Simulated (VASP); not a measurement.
# SrCo₂P₂: crystal structure

SrCo₂P₂ in the tetragonal space group I4/mmm; a = 3.678 Å and c = 11.708 Å. The picture shows the structure after relaxing cell and atoms with PBEsol in VASP.

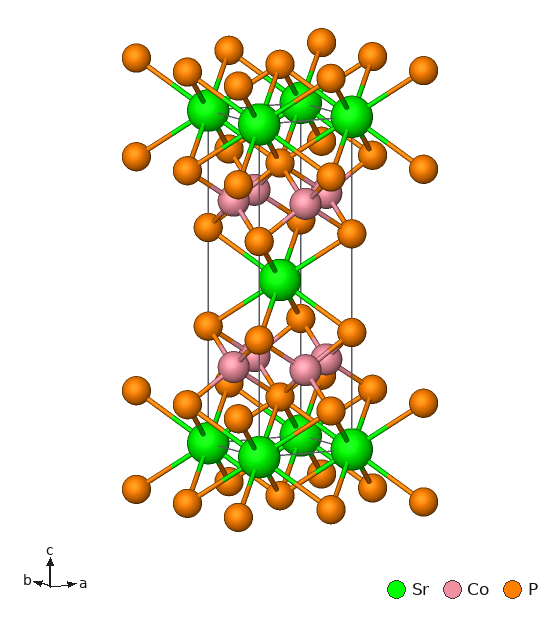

Thin lines mark the conventional cell. Atoms beyond the cell are drawn where they complete the neighbours of those inside.

**How many P atoms surround each Sr, and how are they arranged?** Eight P, at the corners of a cube, 3.13 Å away.

**How many P atoms surround each Co, and how are they arranged?** Four P, at the corners of a tetrahedron, 2.19 Å away.

**And seen from P: to which atoms is it bound?** To four Co and four Sr.

Run time: 4.6 min on 8 MPI ranks of Intel Xeon 6975P-C (Granite Rapids), shared host (VASP, cell relaxation, PBEsol, spin-polarised, SrCo2P2, 5 atoms, k-mesh 8×8×8, cutoff 600 eV).
